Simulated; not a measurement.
**S_i (8-fold void) in MgS (Fm-3m), charge −1**

How does the lattice of MgS (Fm-3m) respond to S_i (8-fold void) at charge −1, and which states lie at the filling edge? The model is a cell of 54 host atoms with 1 S put in.

Calculated with an electronic-structure code; plane-wave PAW DFT, PBEsol; relaxation and single points of a defect supercell at fixed charge in a uniform background.

## (1) The starting structure

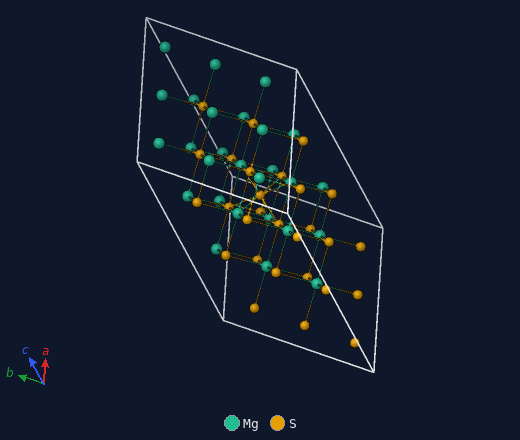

The cell as given, from a free direction (magnesium teal, sulfur orange). Bonds to atoms that aren't drawn are left out.

The cell holds 55 atoms: 27 Mg and 28 S. Its edges and angles: a = 10.992 Å, b = 10.992 Å, c = 10.992 Å, α = 60.0°, β = 60.0°, γ = 60.0°. It derives from MgS (space group Fm-3m). Nearest the centre at fractional (0.250, 0.250, 0.917): S55 at 0.00 Å, Mg25 at 2.24 Å, S2 at 2.24 Å, S12 at 2.24 Å, Mg19 at 2.24 Å, Mg7 at 2.24 Å, S24 at 2.24 Å, Mg29 at 2.24 Å. The cell carries charge −1.

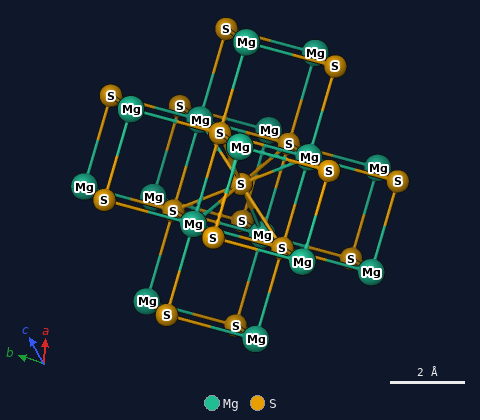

The atoms within 5 Å of the centre.

Coordinates:

```xyz
55
Lattice="0.0000 7.7729 7.7729 7.7729 0.0000 7.7729 7.7729 7.7729 0.0000" Properties=species:S:1:pos:R:3 pbc="T T T"
Mg    0.0000    0.0000    0.0000
S     2.5910    2.5910    2.5910
Mg    2.5910    2.5910    0.0000
S     5.1819    5.1819    2.5910
Mg    5.1819    5.1819    0.0000
S     7.7729    7.7729    2.5910
Mg    2.5910    0.0000    2.5910
S     5.1819    2.5910    5.1819
Mg    5.1819    2.5910    2.5910
S     7.7729    5.1819    5.1819
Mg    7.7729    5.1819    2.5910
S    10.3638    7.7729    5.1819
Mg    5.1819    0.0000    5.1819
S     7.7729    2.5910    7.7729
Mg    7.7729    2.5910    5.1819
S    10.3638    5.1819    7.7729
Mg   10.3638    5.1819    5.1819
S    12.9548    7.7729    7.7729
Mg    0.0000    2.5910    2.5910
S     2.5910    5.1819    5.1819
Mg    2.5910    5.1819    2.5910
S     5.1819    7.7729    5.1819
Mg    5.1819    7.7729    2.5910
S     7.7729   10.3638    5.1819
Mg    2.5910    2.5910    5.1819
S     5.1819    5.1819    7.7729
Mg    5.1819    5.1819    5.1819
S     7.7729    7.7729    7.7729
Mg    7.7729    7.7729    5.1819
S    10.3638   10.3638    7.7729
Mg    5.1819    2.5910    7.7729
S     7.7729    5.1819   10.3638
Mg    7.7729    5.1819    7.7729
S    10.3638    7.7729   10.3638
Mg   10.3638    7.7729    7.7729
S    12.9548   10.3638   10.3638
Mg    0.0000    5.1819    5.1819
S     2.5910    7.7729    7.7729
Mg    2.5910    7.7729    5.1819
S     5.1819   10.3638    7.7729
Mg    5.1819   10.3638    5.1819
S     7.7729   12.9548    7.7729
Mg    2.5910    5.1819    7.7729
S     5.1819    7.7729   10.3638
Mg    5.1819    7.7729    7.7729
S     7.7729   10.3638   10.3638
Mg    7.7729   10.3638    7.7729
S    10.3638   12.9548   10.3638
Mg    5.1819    5.1819   10.3638
S     7.7729    7.7729   12.9548
Mg    7.7729    7.7729   10.3638
S    10.3638   10.3638   12.9548
Mg   10.3638   10.3638   10.3638
S    12.9548   12.9548   12.9548
S     9.0683    9.0683    3.8864
```

The host's dielectric constants go in as inputs: 5.53 for the electrons alone, 14.81 with the ions, from a response run on this crystal (DFPT, PBEsol) at that run's own cell.

The cell's shortest repeat is 11.0 Å.

Spin is on, and the cell's moment is fixed at 1 μB.

## (2) Relaxation, PBEsol

Each atom starts 0.05 Å or so off its site in a random direction: a symmetric start keeps its symmetry, and would miss off-centre moves and Jahn–Teller distortions. Forces are taken at one point at (¼, ¼, ¼). The cell holds 1 electron more than the neutral one, with a uniform background that keeps it neutral on the whole. The electron count is odd, so at least one spin is unpaired; this run locks the moment at 1 μB.

The input, qm1_M1.relax/input.yaml:

```yaml
crystal:
  lattice:
    - [0.0, 2.59095128, 2.59095128]
    - [2.59095128, 0.0, 2.59095128]
    - [2.59095128, 2.59095128, 0.0]
  atoms:
    - { symbol: Mg, position: [0.0, 0.0, 0.0] }
    - { symbol: S, position: [0.5, 0.5, 0.5] }
  supercell: [3, 3, 3]
  defects: [{ interstitial: { symbol: S, position: [0.25, 0.25, 0.916667] } }]
total_charge: -1
basis:
  ecutwfc: 420
  xc_grid: 2
hamiltonian:
  xc: pbesol
kpoints:
  mp_grid: { grid: [1, 1, 1], shift: [0.25, 0.25, 0.25] }
magnetization:
  spin_polarized: true
  initial_magnetization: 1
  spin_locking: { lock_magnetization: hard }
scf:
  occupations: { method: fixed }
  max_iter: 60
output:
  forces: true
  charged_corrections: { epsilon: 5.53, static_epsilon: 14.81 }
relax:
  f_tol: 0.02
  max_steps: 80
  random_displacement: { amplitude: 0.05, seed: 8959 }
checkpoint:
  write: "../qm1_M1.relax.run"
  compress: false
  write_wavefunctions: true
  write_every: 100000
```

Started as:

```sh
> dft run input.yaml --threads 4 --pin off --max-ram 7536MiB --backend cpu --events-out ev --progress --plain --runs-dir out
```

Numbers of over 12 decimals in the logs are rounded to 6 here.

Output:

```text
[... repeated set-up lines and file paths are left out, and long positions are rounded to six places ...]
Engine: dft, aarch64-unknown-linux-gnu
Pseudopotentials: kind: paw
Pseudopotential: Mg, paw, valence charge 10, recommended cutoff 420 eV (normal), Mg.paw
Pseudopotential: S, paw, valence charge 6, recommended cutoff 420 eV (normal), S.paw
Functional definition: PBEsol
  exchange = pbesol_x
  correlation = pbesol_c
Crystal: 55 atoms, lattice volume = 939.229 Å³
Basis set: ecut = 420 eV, 18197 PW (Γ), exchange–correlation on 150×150×150 points (8 copies of the dense FFT grid, shifted against one another)
Bands: 275, of which v1, the nominal top of the filled ones, is band 220 counted from 1 (219 counted from 0)
Symmetry: 1 space group operations
k-points: 1
Non-local potential: Mg, projectors of the file, l = 0: 3, l = 1: 2, l = 2: 1
Non-local potential: S, projectors of the file, l = 0: 2, l = 1: 2, l = 2: 2
PAW form: soft (Blöchl's): semilocal exchange-correlation on the pseudo side does not see the compensation charge
PAW frozen core: Mg, regenerated for the run's functional, and the local potential with it (the file was generated under x = pbe(κ = 0.804, μ = 0.219515), c = pbe(β = 0.066725))
PAW frozen core: S, regenerated for the run's functional, and the local potential with it (the file was generated under x = pbe(κ = 0.804, μ = 0.219515), c = pbe(β = 0.066725))
PAW one-centre angular grid: Mg, 110 points (default); XC on 64 Gauss nodes
PAW one-centre angular grid: S, 110 points (default); XC on 64 Gauss nodes
Initial density: superposition of atomic densities (chi_scale 0.1, normalization cell, long waves kept (reshape's long-wave potential 0.16 eV rms))
Starting moments: Σ|m| = 1 μB on 55 of 55 sites
Initial wavefunctions: pseudopotential atomic-orbital guess
Functional: x = pbesol(κ = 0.804, μ = 0.123457), c = pbesol(β = 0.046)
iter 1 solved again at ethr=1.74e-3 eV; its pass at ethr=3.10e-3 eV (dr2=7.63e0 eV) is discarded
SCF iter   1: F=—  HF=-76461.864069 eV  |F-HF|=—  |Δ(HF+E_count)|=         —  Δρ=1.75e-2 (↑1.53e-2 ↓1.75e-2)  dr2=7.61e0  dr2_m=8.01e-2  M=1.000 μB ∫|m|=1.012 μB  β_m=0.30  ethr=1.74e-3  ⟨swp⟩=1.0  Hψ=2430  notcnv=0  defer=98
preconditioner: auto → Resta (q_TF=auto, 2.403 Å⁻¹)  ε∞=4.0  [insulator: Δε(μ)=0.211 eV  Ē_g=10.530 eV  n_scr=228 (ndim 8)  ℏωp=18.1 eV  f_vac=0.000  ε∞_Penn≈4.0]
spin=Collinear: Resta preconditioning applied to the charge; magnetization (m = ρ↑ − ρ↓) channel mixes plain (no charge-response kernel on spin).
SCF iter   2: F=—  HF=-76461.167445 eV  |F-HF|=—  |Δ(HF+E_count)|=   6.97e-1  Δρ=1.24e-2 (↑1.10e-2 ↓1.24e-2)  dr2=3.66e0  dr2_m=4.59e-2  M=1.000 μB ∫|m|=1.019 μB  β_m=0.63  ethr=1.73e-3  ⟨swp⟩=2.0  Hψ=462  notcnv=0  defer=104
SCF iter   3: F=—  HF=-76461.118214 eV  |F-HF|=—  |Δ(HF+E_count)|=   4.92e-2  Δρ=1.95e-3 (↑1.88e-3 ↓1.95e-3)  dr2=1.28e-1  dr2_m=9.87e-4  M=1.000 μB ∫|m|=1.076 μB  β_m=0.71  ethr=8.33e-4  ⟨swp⟩=2.5  Hψ=906  notcnv=0  defer=104
SCF iter   4: F=—  HF=-76461.149782 eV  |F-HF|=—  |Δ(HF+E_count)|=   3.16e-2  Δρ=4.44e-4 (↑4.44e-4 ↓4.29e-4)  dr2=9.98e-3  dr2_m=6.37e-5  M=1.000 μB ∫|m|=1.080 μB  β_m=0.72  ethr=2.91e-5  ⟨swp⟩=3.5  Hψ=724  notcnv=0  defer=107
SCF iter   5: F=—  HF=-76461.150952 eV  |F-HF|=—  |Δ(HF+E_count)|=   1.17e-3  Δρ=1.63e-4 (↑1.42e-4 ↓1.63e-4)  dr2=5.49e-4  dr2_m=1.32e-5  M=1.000 μB ∫|m|=1.081 μB  β_m=0.86  ethr=2.27e-6  ⟨swp⟩=2.5  Hψ=778  notcnv=0  defer=107
SCF iter   6: F=—  HF=-76461.151315 eV  |F-HF|=—  |Δ(HF+E_count)|=   3.64e-4  Δρ=3.24e-5 (↑2.74e-5 ↓3.24e-5)  dr2=5.33e-5  dr2_m=5.38e-7  M=1.000 μB ∫|m|=1.081 μB  β_m=0.82  ethr=1.25e-7  ⟨swp⟩=2.0  Hψ=757  notcnv=0  defer=107
SCF iter   7: F=—  HF=-76461.151317 eV  |F-HF|=—  |Δ(HF+E_count)|=   1.71e-6  Δρ=1.07e-5 (↑9.83e-6 ↓1.07e-5)  dr2=5.45e-6  dr2_m=7.59e-8  M=1.000 μB ∫|m|=1.081 μB  β_m=0.87  ethr=2.28e-9  ⟨swp⟩=5.0  Hψ=1640  notcnv=0
SCF iter   8: F=-76461.151318 eV  HF=-76461.151318 eV  |F-HF|=2.89e-7  |Δ(HF+E_count)|=   1.02e-6  Δρ=3.42e-6 (↑3.03e-6 ↓3.42e-6)  dr2=6.61e-7  dr2_m=5.32e-9  M=1.000 μB ∫|m|=1.081 μB  ethr=1.24e-9  ⟨swp⟩=4.0  Hψ=1254  notcnv=0
SCF 1 converged in 8 iterations: F = -76461.151318 eV  dr2 = 6.61e-7
  greatest PAW one-centre occupation: 1.000 electrons in one spin orbital (limit 2), on the Mg atom at site 28 (counted from 0), in its partial waves of l = 0
relax step   1: F+E_penalty+E_count = -76461.15131789 eV  Δ(F+E_penalty+E_count) = +0.000e0 eV  max|allowed force component| = 3.265e0 eV/Å  Δτ_max = 0.0000 Å  (8 SCF iters, dr2 threshold 1.00e-5 eV, accepted)
[... the SCF cycles and remarks between the steps are left out from here to the last step ...]
relax step   2: F+E_penalty+E_count = -76464.79279385 eV  Δ(F+E_penalty+E_count) = -3.641e0 eV  max|allowed force component| = 2.068e0 eV/Å  Δτ_max = 0.1968 Å  (5 SCF iters, dr2 threshold 1.00e-4 eV, accepted)
relax step   3: F+E_penalty+E_count = -76466.64073024 eV  Δ(F+E_penalty+E_count) = -1.848e0 eV  max|allowed force component| = 8.485e-1 eV/Å  Δτ_max = 0.1973 Å  (5 SCF iters, dr2 threshold 1.00e-4 eV, accepted)
relax step   4: F+E_penalty+E_count = -76467.10612224 eV  Δ(F+E_penalty+E_count) = -4.654e-1 eV  max|allowed force component| = 3.946e-1 eV/Å  Δτ_max = 0.1970 Å  (5 SCF iters, dr2 threshold 1.00e-4 eV, accepted)
relax step   5: F+E_penalty+E_count = -76467.28657522 eV  Δ(F+E_penalty+E_count) = -1.805e-1 eV  max|allowed force component| = 2.191e-1 eV/Å  Δτ_max = 0.2000 Å  (5 SCF iters, dr2 threshold 2.62e-5 eV, accepted)
relax step   6: F+E_penalty+E_count = -76467.39023992 eV  Δ(F+E_penalty+E_count) = -1.037e-1 eV  max|allowed force component| = 2.303e-1 eV/Å  Δτ_max = 0.1951 Å  (6 SCF iters, dr2 threshold 1.04e-5 eV, accepted)
relax step   7: F+E_penalty+E_count = -76467.48021565 eV  Δ(F+E_penalty+E_count) = -8.998e-2 eV  max|allowed force component| = 2.192e-1 eV/Å  Δτ_max = 0.2000 Å  (6 SCF iters, dr2 threshold 1.63e-5 eV, accepted)
relax step   8: F+E_penalty+E_count = -76467.48013061 eV  Δ(F+E_penalty+E_count) = +8.504e-5 eV  max|allowed force component| = 2.048e-1 eV/Å  Δτ_max = 0.1563 Å  (5 SCF iters, dr2 threshold 4.35e-5 eV, rejected (line search))
relax step   9: F+E_penalty+E_count = -76467.48021622 eV  Δ(F+E_penalty+E_count) = -5.770e-7 eV  max|allowed force component| = 2.194e-1 eV/Å  Δτ_max = 0.0000 Å  (8 SCF iters, accepted)
relax step  10: F+E_penalty+E_count = -76467.48014406 eV  Δ(F+E_penalty+E_count) = +7.216e-5 eV  max|allowed force component| = 2.051e-1 eV/Å  Δτ_max = 0.1562 Å  (5 SCF iters, dr2 threshold 4.36e-5 eV, rejected (line search))
relax step  11: F+E_penalty+E_count = -76467.49405065 eV  Δ(F+E_penalty+E_count) = -1.383e-2 eV  max|allowed force component| = 7.487e-2 eV/Å  Δτ_max = 0.0781 Å  (7 SCF iters, accepted)
relax step  12: F+E_penalty+E_count = -76467.49335904 eV  Δ(F+E_penalty+E_count) = +6.916e-4 eV  max|allowed force component| = 1.134e-1 eV/Å  Δτ_max = 0.0416 Å  (6 SCF iters, dr2 threshold 6.53e-7 eV, rejected (line search))
SCF iter   1: F=—  HF=-76467.496516 eV  |F-HF|=—  |Δ(HF+E_count)|=         —  Δρ=4.03e-4 (↑3.03e-4 ↓4.03e-4)  dr2=2.73e-3  dr2_m=2.01e-4  M=1.000 μB ∫|m|=1.077 μB  β_m=0.30  ethr=5.94e-6  ⟨swp⟩=5.5  Hψ=1031  notcnv=0  defer=106
SCF iter   2: F=—  HF=-76467.496463 eV  |F-HF|=—  |Δ(HF+E_count)|=   5.30e-5  Δρ=2.95e-4 (↑2.22e-4 ↓2.95e-4)  dr2=1.41e-3  dr2_m=1.16e-4  M=1.000 μB ∫|m|=1.077 μB  β_m=0.65  ethr=6.21e-7  ⟨swp⟩=1.5  Hψ=671  notcnv=0  defer=104
SCF iter   3: F=—  HF=-76467.496466 eV  |F-HF|=—  |Δ(HF+E_count)|=   3.09e-6  Δρ=2.52e-5 (↑2.52e-5 ↓2.48e-5)  dr2=1.99e-5  dr2_m=1.41e-6  M=1.000 μB ∫|m|=1.078 μB  β_m=0.75  ethr=3.22e-7  ⟨swp⟩=2.0  Hψ=783  notcnv=0  defer=102
SCF iter   4: F=—  HF=-76467.496098 eV  |F-HF|=—  |Δ(HF+E_count)|=   3.68e-4  Δρ=7.24e-6 (↑7.24e-6 ↓6.66e-6)  dr2=1.92e-6  dr2_m=3.15e-8  M=1.000 μB ∫|m|=1.078 μB  β_m=0.80  ethr=4.53e-9  ⟨swp⟩=2.0  Hψ=851  notcnv=0  defer=96
SCF iter   5: F=—  HF=-76467.496098 eV  |F-HF|=—  |Δ(HF+E_count)|=   8.52e-8  Δρ=1.89e-6 (↑1.77e-6 ↓1.89e-6)  dr2=1.47e-7  dr2_m=1.37e-9  M=1.000 μB ∫|m|=1.078 μB  β_m=0.89  ethr=4.38e-10  ⟨swp⟩=2.0  Hψ=851  notcnv=0  defer=96
SCF iter   6: F=-76467.496098 eV  HF=-76467.496098 eV  |F-HF|=3.41e-9  |Δ(HF+E_count)|=   1.38e-8  Δρ=4.39e-7 (↑4.39e-7 ↓4.04e-7)  dr2=8.47e-9  dr2_m=3.15e-10  M=1.000 μB ∫|m|=1.078 μB  ethr=2.28e-11  ⟨swp⟩=3.5  Hψ=1431  notcnv=0
SCF 13 converged in 6 iterations: F = -76467.496098 eV  dr2 = 8.47e-9
relax step  13: F+E_penalty+E_count = -76467.49609802 eV  Δ(F+E_penalty+E_count) = -2.047e-3 eV  max|allowed force component| = 1.642e-2 eV/Å  Δτ_max = 0.0203 Å  (6 SCF iters, accepted)
NSCF: frozen V_eff on 1 k-points
the band table was solved once a step of the walk had ended and its energy, with any forces and stress, was formed, with the checks that follow a solve (2325 applications of the Hamiltonian). They found nothing against the state; [...]
SCF converged after 6 iterations
Stability checked in part: among states of this total moment the steps that led to this state did not find it unstable. No probe was made; neither looks for a lower state of another moment (fixed_total_moment; see scf.lower_state_search)
Magnetization: 1.0000 μB (220.0000 up, 219.0000 down)
Absolute magnetization: 1.0770 μB (∫|ρ↑−ρ↓|, with the PAW one-centre terms)
Spin contamination: 0.0014 ħ² per cell (⟨S²⟩ above its minimum at these occupations)
Per-site moments (μB) at R_I (Å): [(0.000408633, 1.024913), (0.013649, 1.015254), (0.00315515, 1.015254), [... 52 left out ...]
Free energy (F): -76467.496098 eV
Harris-Foulkes:  -76467.496098 eV  (|F-HF|=3.41e-9)
Internal energy: -76467.496098 eV  (E = F + TS)
E sigma→0 (E₀):  -76467.496098 eV
Fermi energy:    9.733366 (↑ 9.733366, ↓ 7.152438) eV
--- Per-component energies (eV) ---
  E_band       = -8759.032050
  E_kinetic    = 5153.036886
  E_local      = -44800.450879  (includes V_loc(G=0)·N_el)
  E_nonlocal   = 3386.890280
  E_hartree    = 15953.758005
  E_xc         = -3531.398103
  E_vxc        = -3537.385558  (∫ρ·V_xc dr)
  E_paw        = -23955.178016  (= ΣΔE_a)
  E_vpaw       = -868.637945  (= ΣTr[D̂ρ^β])
  E_aug_tail   = -0.000035  (compensation charges beyond the density's cutoff)
  E_ewald      = -28677.478098
  E_core_change = 3.323862  (= ΣΔE_core)
  E_smearing   = -0.000000  (= −TS)
  E_closure    = 0.000000  (closes the sum)
  E_deformation_potential = -13.909375  (in the stress; not in F)
  Σ components = -76467.496098   (vs F -76467.496098, Δ=0.00e0)
--- Forces (eV/Å), atoms counted from 1 ---
  atom   1  Mg    -0.00085520     0.00294288    -0.00024316
  atom   2  S      0.00380481    -0.00214152     0.00136970
  [... 3 atoms left out ...]
  atom   6  S     -0.00214179    -0.00471932    -0.00030043
  atom   7  Mg     0.00291982    -0.00285506    -0.00450571
  [... 1 atom left out ...]
  atom   9  Mg     0.00272760     0.00146874     0.00012327
  [... 2 atoms left out ...]
  atom  12  S      0.00722673    -0.00463719    -0.00285924
  [... 6 atoms left out ...]
  atom  19  Mg     0.00132842     0.00107645     0.00124275
  [... 4 atoms left out ...]
  atom  24  S      0.00126692     0.00105039     0.00091669
  atom  25  Mg    -0.00126514     0.00232242     0.00186869
  [... 3 atoms left out ...]
  atom  29  Mg    -0.00311101     0.00214262     0.00452968
  [... 25 atoms left out ...]
  atom  55  S     -0.01642293     0.01040932     0.00396729
  max |Σ_I F_I| component: 5.65e-6 eV/Å
--- Charged-cell corrections in eV (Makov–Payne, q = -1.000 e, ε = 14.810) ---
  F (periodic)     = -76467.496098  (uncorrected; the corrections below are reported, never added to it)
  E_corr1          = +0.143378  (monopole, q²α_M/2εL)
  F Makov-Payne    = -76467.352720  (F + E_corr1; no measured alignment; for a localised charge, not one spread in a band: unchecked)
  no potential alignment in this run, which stands beside a crystal: run the host's input off dft write-host-input, and read the two finished runs by dft place-levels (neither reads a slab, a wire or a sheet, whose cell leaves a vacuum)
--- Band table (eV) ---
  k-point 0 ↑: bands = ["-67.8187", "-67.8178", "-67.8177", "-67.8177", [... 267 left out ...] "13.9999", "14.0962", "14.1298", "14.1389"]
  k-point 0 ↓: bands = ["-67.8183", "-67.8174", "-67.8173", "-67.8173", [... 267 left out ...] "14.0195", "14.1239", "14.1512", "14.1558"]
--- Relaxed structure (13 steps of the walk, 10 accepted, 0 SCFs on fresh bases) ---
  F+E_penalty+E_count = -76467.49609802 eV   max|allowed force component| = 1.642e-2 eV/Å
  atoms:
    - { symbol: Mg, position: [-0.004677, 0.002843, -0.000272] }
    - { symbol: S, position: [0.150462, 0.163990, 0.182884] }
    [... 3 atoms left out ...]
    - { symbol: S, position: [0.152143, 0.165473, 0.832443] }
    - { symbol: Mg, position: [0.006577, 0.331068, -0.002093] }
    [... 1 atom left out ...]
    - { symbol: Mg, position: [-0.004382, 0.332713, 0.333858] }
    [... 2 atoms left out ...]
    - { symbol: S, position: [0.150497, 0.516009, 0.830856] }
    [... 6 atoms left out ...]
    - { symbol: Mg, position: [0.316977, -0.009156, 0.013123] }
    [... 4 atoms left out ...]
    - { symbol: S, position: [0.617538, 0.122214, 0.789160] }
    - { symbol: Mg, position: [0.317507, 0.350486, 0.017438] }
    [... 3 atoms left out ...]
    - { symbol: Mg, position: [0.316658, 0.346363, 0.657761] }
    [... 25 atoms left out ...]
    - { symbol: S, position: [0.371248, 0.214323, 0.881008] }
```

The job ended after 4.6 min (4 threads of Arm Neoverse V1, shared host; peak memory 2.8 GiB; 18 min of CPU time).

Step by step:

```
step  energy less that of the first step (eV)  largest force component (eV/Å)
   1                                   0.0000                          3.2650
   2                                  -3.6415                          2.0679
   3                                  -5.4894                          0.8485
   4                                  -5.9548                          0.3946
   5                                  -6.1353                          0.2191
   6                                  -6.2389                          0.2303
   7                                  -6.3289                          0.2192
   8                                  -6.3288                          0.2048
   9                                  -6.3289                          0.2194
  10                                  -6.3288                          0.2051
  11                                  -6.3427                          0.0749
  12                                  -6.3420                          0.1134
  13                                  -6.3448                          0.0164
```

Relaxation steps 8, 10, 12 were tried and not accepted.

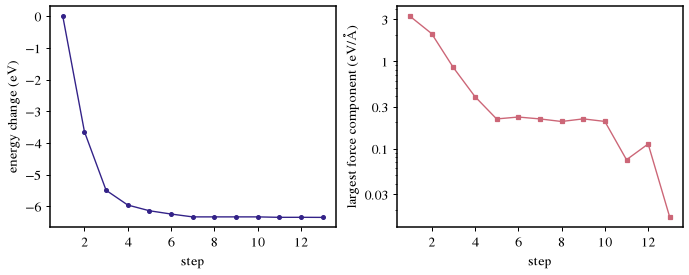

Energy and largest force along the relaxation.

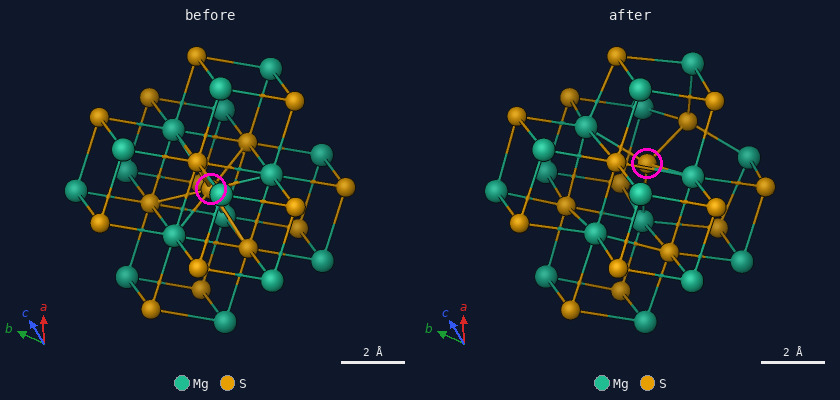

Before and after: the atoms that start within 5 Å of the centre. S55, which moves most, is ringed if it is among them.

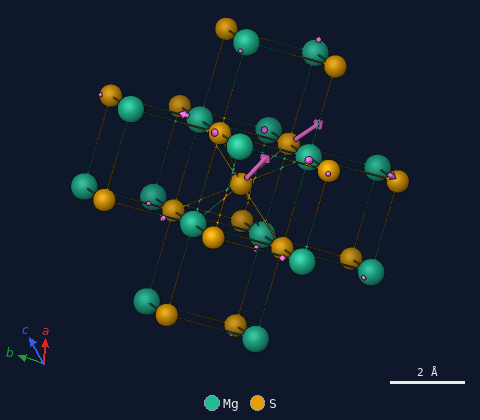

Displacements in the relaxation from the typed sites near the centre, exaggerated, the mean shift taken out; the longest in the cell stands for 1.09 Å.

The atoms that moved most (Å, from the sites as typed, ahead of the random displacement, the mean shift of all atoms taken out):

| atom | dx | dy | dz | length |
| --- | --- | --- | --- | --- |
| S55 | -0.551 | 0.667 | 0.668 | 1.093 |
| S24 | -0.685 | 0.572 | 0.571 | 1.060 |
| Mg25 | 0.272 | 0.014 | 0.014 | 0.273 |
| Mg41 | -0.222 | -0.057 | -0.057 | 0.236 |
| Mg29 | 0.036 | -0.197 | -0.025 | 0.202 |
| Mg19 | 0.034 | -0.024 | -0.195 | 0.200 |
| S2 | 0.109 | 0.002 | -0.144 | 0.180 |
| S12 | 0.109 | -0.143 | 0.002 | 0.180 |

The largest force component ends at 0.0164 eV/Å, within the tolerance of 0.02 eV/Å. The energy fell by 6.34 eV, counted from the randomly displaced start.

Neighbours of S55 at the end:

```csv
atom,distance (Å)
S24,2.219
Mg25,2.305
Mg29,2.351
Mg19,2.352
S12,2.941
S2,2.943
S6,3.040
Mg7,3.274
```

(Continued in part 2 of 2.)

[Logs are printed without paths, hosts, clocks, repeated set-up lines and the standing remarks that a program may print on its own settings, such as how far it seeks lower states.]

[Hosts, paths, dates, database ids (printed as entryN), source tags and the programs' standing remarks are cut or masked in the printed files.]

[A defect's name tells the site on which it was built; relaxed atoms can leave that site.]

[For some hosts the program warned that the k-mesh of the response run may be too coarse for force constants and the static dielectric constant; such warnings are not shown here.]
